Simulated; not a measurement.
Single-point calculation, with input and output: TaN

- system: TaN (Fm-3m, 2 atoms in the cell)
- method: DFT, r2SCAN, paw_fr, spin-orbit coupling

The structure derives from an entry of the Crystallography Open Database. Figures and captions count atoms from 1; the log counts them from 0 in places.

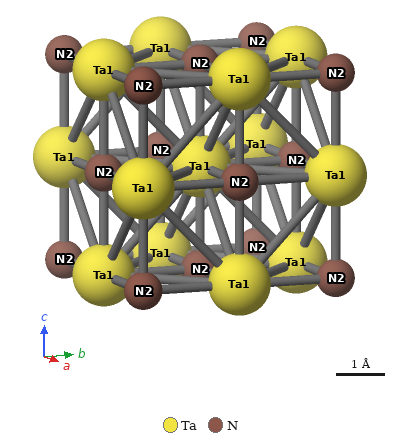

Fig. 1: The input geometry (ball-and-stick view of the cell 4 times as large as that of the calculation, set on its symmetry axes, seen slightly off an axis; atoms are numbered from 1 in the order of the input). An atom can appear more than once, as a periodic image. Near neighbours in the periodic cell (some may lie outside the picture): Ta has 6 N at 2.20 Å and 12 Ta at 3.11 Å; N has 6 Ta at 2.20 Å.

**Input**
```yaml
crystal:
  lattice:
    - [4.3965326308, 0.0, 0.0]
    - [-2.1982663154, 4.9154729139, 0.0]
    - [0.0, -2.9492837483, 0.9830945828]
  atoms:
    - { symbol: Ta, position: [0.5, 0.0, 0.0] }
    - { symbol: "N", position: [0.0, 0.0, 0.0] }
basis:
  ecutwfc: 500
kpoints:
  mp_grid: { grid: [9, 7, 34] }
hamiltonian:
  xc: r2scan
  pseudopotentials: { kind: paw_fr }
scf:
  occupations: { method: gaussian, width: 0.1 }
output:
  forces: true
  eigenvalues: true
  stress: true
accuracy: high
magnetization:
  noncollinear: true
  spin_orbit: true
```

Machine: 4 threads of Intel Xeon @ 2.90GHz (Ice Lake), 192 GiB of memory available, shared host.

Launch command:
```bash
dft run input.yaml --threads 4 --pin off --max-ram 10240MiB --backend cpu --events-out ev --progress --plain --runs-dir out
```

**Output**
```
Warning: crystal.symmetry: narrowed to the stabiliser of the k-point mesh — unitary ops 48 → 2, anti-unitary 48 → 2; excluded 92 operations that carry a point of the 9×7×34 mesh (shift [0, 0, 0]) off the mesh (the run samples exactly the mesh kpoints.mp_grid names, as under crystal.symmetry.detect: false, and its converged state has the mesh's symmetry, not the crystal's; ε∞, the Born charges and the force constants of a linear response (`dielectric:` by the response, `phonons.method: dfpt`) are averaged over those of the crystal's operations that the state keeps within a tolerance, where `mesh_tensors`, `unaveraged_element` or `gamma_mean_max_change_ev_ang2` stands beside them; a row that `dielectric.field_direction` solves alone is averaged likewise, with nothing beside; a Γ-centred mesh of equal divisions is mapped onto itself by every operation and keeps the whole group, as does a half-shifted one under kpoints.further_shifts: images)
basis.fft_grid_basis auto: the FFT boxes are laid along the combinations [[1, 2, 3], [0, 1, 2], [0, 0, 1]] of the cell's own vectors, 3.109, 3.109 and 3.109 Å long. The dense box has 36×27×27 points. Along the cell's own vectors, as sized, it would have 40×45×27, 1.85 times as many. basis.fft_grid_basis: typed keeps the cell's own vectors: state it where this run's energies or levels are differenced outside the engine with another run's, or held beside a run that keeps those vectors.
Engine: dft, x86_64-unknown-linux-gnu
Pseudopotentials: kind: paw_fr
Pseudopotential: Ta, paw_fr, valence charge 13, recommended cutoff 500 eV (meta_gga), Ta.paw#standard-fr
Pseudopotential: N, paw_fr, valence charge 5, recommended cutoff 500 eV (meta_gga), N.paw#standard-fr
Functional definition: r2SCAN
  parameter k0 = 0.174
  parameter k1 = 0.065
  parameter a1 = 4.9479
  exchange = r2scan_x(k0 = k0, k1 = k1, a1 = a1)
  correlation = r2scan_c
non-collinear run that drives no moment, with spin-orbit: no starting moment large enough to seed its density (crystal.atoms[].spin), no starting occupations that ask for one, no magnetisation constraint and no magnetic field, so the semilocal B_xc is pinned to zero
Crystal: 2 atoms, lattice volume = 21.246 Å³
Basis set: ecut = 500 eV, 537 PW (Γ), FFT grids on a1+2a2+3a3, a2+2a3, a3, exchange–correlation on 180×135×135 points (125 copies of the dense FFT grid, shifted against one another)
Bands: 26, of which v1, the nominal top of the filled ones, is band 18 counted from 1 (17 counted from 0)
Symmetry: 2 space group operations + 2 with time reversal
k-points: 1072 of 2142
Projection manifold: j_resolved (fully-relativistic pseudo-atomic orbitals)
Non-local potential: Ta, projectors of the file, l = 0: 3, l = 1: 4, l = 2: 4, l = 3: 2
Non-local potential: N, projectors of the file, l = 0: 2, l = 1: 4, l = 2: 2
PAW form: soft (Blöchl's): semilocal exchange-correlation on the pseudo side does not see the compensation charge
PAW frozen core: Ta, regenerated for the run's functional (the file was generated under x = pbe(κ = 0.804, μ = 0.2195149727645171), c = pbe(β = 0.06672455060314922))
PAW frozen core: N, regenerated for the run's functional (the file was generated under x = pbe(κ = 0.804, μ = 0.2195149727645171), c = pbe(β = 0.06672455060314922))
PAW one-centre angular grid: Ta, 590 points (default); XC on 160 Gauss nodes
PAW one-centre angular grid: N, 302 points (default); XC on 160 Gauss nodes
Initial density: superposition of atomic densities (chi_scale 0.1, normalization cell, long waves kept (reshape's long-wave potential 0.00 eV rms))
Initial wavefunctions: pseudopotential atomic-orbital guess
Functional: x = r2scan, c = r2scan; τ floored in thin density (d = 2e-4 eV/Å³)
SCF iter   1: F=—  HF=-10307.004110 eV  |F-HF|=—  |Δ(HF+E_count)|=         —  Δρ=5.43e-2  dr2=6.12e-1  dr2_τ=5.70e-2  dr2_m=0.00e0 (ungated)  ethr=3.10e-3  |M|=0.00e0 ∫|m|=0.00e0 μB  |m|>n=0.0e0 m-floor=0.0e0 τ_xc=0.0e0  β_m=0.30  ⟨swp⟩=5.8  Hψ=69111  notcnv=0  defer=38
preconditioner: auto → none  [metal: Δε(μ)=0.002 eV  Ē_g=12.062 eV  σ=0.100 eV  W_gap=0.01  n_scr=8 (ndim 8)  ℏωp=25.5 eV  f_vac=0.000  D(μ)=0.73/eV (n_scr^D=8)  sad-step TF]
SCF iter   2: F=—  HF=-10307.097667 eV  |F-HF|=—  |Δ(HF+E_count)|=   9.36e-2  Δρ=3.91e-2  dr2=2.60e-1  dr2_τ=4.22e-3  dr2_m=0.00e0 (ungated)  ethr=3.10e-3  |M|=0.00e0 ∫|m|=0.00e0 μB  |m|>n=0.0e0 m-floor=0.0e0 τ_xc=0.0e0  β_m=0.58  ⟨swp⟩=2.0  Hψ=20970  notcnv=0  defer=2748
SCF iter   3: F=—  HF=-10307.116850 eV  |F-HF|=—  |Δ(HF+E_count)|=   1.92e-2  Δρ=7.72e-3  dr2=5.65e-3  dr2_τ=2.82e-4  dr2_m=0.00e0 (ungated)  ethr=1.45e-3  |M|=0.00e0 ∫|m|=0.00e0 μB  |m|>n=0.0e0 m-floor=0.0e0 τ_xc=0.0e0  β_m=0.67  ⟨swp⟩=2.0  Hψ=20779  notcnv=0  defer=2748
SCF iter   4: F=—  HF=-10307.120427 eV  |F-HF|=—  |Δ(HF+E_count)|=   3.58e-3  Δρ=1.09e-3  dr2=1.18e-4  dr2_τ=6.26e-6  dr2_m=0.00e0 (ungated)  ethr=3.14e-5  |M|=0.00e0 ∫|m|=0.00e0 μB  |m|>n=0.0e0 m-floor=0.0e0 τ_xc=0.0e0  β_m=0.75  ⟨swp⟩=2.2  Hψ=23180  notcnv=0  defer=2718
SCF iter   5: F=—  HF=-10307.120594 eV  |F-HF|=—  |Δ(HF+E_count)|=   1.67e-4  Δρ=2.69e-4  dr2=8.23e-6  dr2_τ=5.69e-7  dr2_m=0.00e0 (ungated)  ethr=6.55e-7  |M|=0.00e0 ∫|m|=0.00e0 μB  |m|>n=0.0e0 m-floor=0.0e0 τ_xc=0.0e0  β_m=0.78  ⟨swp⟩=2.1  Hψ=20342  notcnv=0  defer=2718
SCF iter   6: F=—  HF=-10307.120604 eV  |F-HF|=—  |Δ(HF+E_count)|=   9.78e-6  Δρ=4.75e-5  dr2=2.96e-7  dr2_τ=9.34e-9  dr2_m=0.00e0 (ungated)  ethr=4.57e-8  |M|=0.00e0 ∫|m|=0.00e0 μB  |m|>n=0.0e0 m-floor=0.0e0 τ_xc=0.0e0  β_m=0.88  ⟨swp⟩=2.2  Hψ=20065  notcnv=0  defer=2718
iter 7 met the thresholds in force, and the SCF goes on for the forces or the stress (scf.convergence.dr2_threshold)
SCF iter   7: F=-10307.120605 eV  HF=-10307.120605 eV  |F-HF|=1.61e-8  |Δ(HF+E_count)|=   6.96e-7  Δρ=7.02e-6  dr2=4.86e-9  dr2_τ=3.21e-10  dr2_m=0.00e0 (ungated)  ethr=5.56e-10  |M|=0.00e0 ∫|m|=0.00e0 μB  |m|>n=0.0e0 m-floor=0.0e0 τ_xc=0.0e0  β_m=0.94  ⟨swp⟩=9.8  Hψ=68122  notcnv=0
SCF iter   8: F=—  HF=-10307.120605 eV  |F-HF|=—  |Δ(HF+E_count)|=   2.18e-8  Δρ=7.81e-7  dr2=8.78e-11  dr2_τ=2.58e-12  dr2_m=0.00e0 (ungated)  ethr=2.70e-11  |M|=0.00e0 ∫|m|=0.00e0 μB  |m|>n=0.0e0 m-floor=0.0e0 τ_xc=0.0e0  β_m=0.97  ⟨swp⟩=2.2  Hψ=21440  notcnv=0
SCF iter   9: F=-10307.120605 eV  HF=-10307.120605 eV  |F-HF|=1.64e-11  |Δ(HF+E_count)|=  7.28e-11  Δρ=2.53e-7  dr2=1.51e-11  dr2_τ=2.98e-13  dr2_m=0.00e0 (ungated)  ethr=1.00e-12  |M|=0.00e0 ∫|m|=0.00e0 μB  |m|>n=0.0e0 m-floor=0.0e0 τ_xc=0.0e0  ⟨swp⟩=6.1  Hψ=57553  notcnv=0
SCF 1 converged in 9 iterations: F = -10307.120605 eV  dr2 = 1.51e-11
  greatest PAW one-centre occupation: 0.998 electrons in one spin orbital (limit 2), on the Ta atom at site 0 (counted from 0), in its partial waves of l = 0
SCF converged after 9 iterations
Magnetization: |M| = 0.0000 μB,  M = (+0.0000, +0.0000, +0.0000) μB
Absolute magnetization: 0.0000 μB (∫|m|)
  site 0: m = (+0.0000, +0.0000, +0.0000) μB, |m| = 0.0000 μB  (R = 0.91 Å)
  site 1: m = (+0.0000, +0.0000, +0.0000) μB, |m| = 0.0000 μB  (R = 0.91 Å)
Free energy (F): -10307.120605 eV
Harris-Foulkes:  -10307.120605 eV  (|F-HF|=1.64e-11)
Internal energy: -10307.116691 eV  (E = F + TS)
E sigma→0 (E₀):  -10307.118648 eV
Entropy (-TS):   -0.003914 eV (-1.957 meV/atom)
Fermi energy:    21.783954 eV
--- Per-component energies (eV) ---
  E_band       = -62.077056
  E_kinetic    = 502.958579
  E_local      = -583.955275  (includes V_loc(G=0)·N_el)
  E_nonlocal   = 56.433899
  E_hartree    = 197.601420
  E_xc         = -265.512362
  E_vxc        = -308.481564  (∫ρ·V_xc dr)
  E_paw        = -8525.240432  (= ΣΔE_a)
  E_vpaw       = -140.179095  (= ΣTr[D̂ρ^β])
  E_aug_tail   = 0.000080  (compensation charges beyond the density's cutoff)
  E_vtau       = 15.943486  (kinetic-family band-sum trace: ∫τ·v_τ [+ j·A + Jᵃ·Aᵃ] dr)
  E_ewald      = -1688.590344
  E_core_change = -0.812256  (= ΣΔE_core)
  E_smearing   = -0.003914  (= −TS)
  E_closure    = -0.000000  (closes the sum)
  Σ components = -10307.120605   (vs F -10307.120605, Δ=0.00e0)
--- Forces (eV/Å), atoms counted from 1 ---
  atom   1  Ta     0.00000000     0.00000000     0.00000000
  atom   2  N      0.00000000     0.00000000     0.00000000
  max |Σ_I F_I| component: 0.00e0 eV/Å
--- Stress (GPa, compression-positive) ---
        0.402169       0.000381       0.353196
        0.000381      -0.155272      -0.072590
        0.353196      -0.072590      -0.655610
  P = ⅓ Tr σ = -0.1362 GPa (-1.362 kbar)
--- Band table (eV; the first three rows and the last of 1072) ---
  k-point 0: bands = ["-49.5396", "-49.5396", "-21.5828", "-21.5828", "-12.8007", "-12.8007", "-12.7979", "-12.7979", "1.8009", "1.8009", "17.4975", "17.4975", "17.7017", "17.7017", "17.7031", "17.7031", "19.4957", "19.4957", "19.4965", "19.4965", "19.8857", "19.8857", "22.0334", "22.0334", "22.0377", "22.0377"]
  k-point 1: bands = ["-49.5362", "-49.5362", "-21.5945", "-21.5945", "-12.8432", "-12.8432", "-12.8090", "-12.8090", "1.9408", "1.9408", "16.7654", "16.7654", "17.1887", "17.1887", "17.3616", "17.3616", "19.5202", "19.5202", "19.9297", "19.9297", "20.2241", "20.2241", "22.2336", "22.2336", "22.7706", "22.7706"]
  k-point 2: bands = ["-49.5266", "-49.5266", "-21.6271", "-21.6271", "-12.9601", "-12.9601", "-12.8387", "-12.8387", "2.3239", "2.3239", "15.2786", "15.2786", "16.4358", "16.4358", "16.7448", "16.7448", "19.4275", "19.4275", "20.7797", "20.7797", "21.0929", "21.0929", "22.6691", "22.6691", "23.8807", "23.8807"]
  k-point 1071: bands = ["-49.5048", "-49.5048", "-21.7001", "-21.7001", "-13.1699", "-13.1699", "-12.9423", "-12.9423", "3.0002", "3.0002", "13.4311", "13.4311", "16.0633", "16.0633", "16.3335", "16.3335", "18.3726", "18.3726", "22.6402", "22.6402", "22.8867", "22.8867", "23.4715", "23.4715", "24.5673", "24.5673"]
```

**Results in brief**

- outcome: converged
- space group (tolerance 0.01 Å): Fm-3m (225)
- electrons treated: 18
- free energy: −10307.1206 eV
- Fermi energy: 21.784 eV
- gap on the k-point mesh: none (metallic)
- net moment of the cell: 0.00 μB
- integrated absolute moment: 0.00 μB
- pressure: −0.14 GPa
- largest force (length of the vector): under 0.001 eV/Å
- wall time: 66 s (CPU time 4.1 min)
- peak memory: 1.6 GiB

**Notes**

Settings chosen away from the usual ones: accuracy set to high; hamiltonian.pseudopotentials set to {"kind": "paw_fr"}; magnetization set to {"noncollinear": true, "spin_orbit": true}. The program warns: the k-point mesh lowers the symmetry that the run can use. The k-point mesh is coarse for a cell of this size, so the results may not be converged.
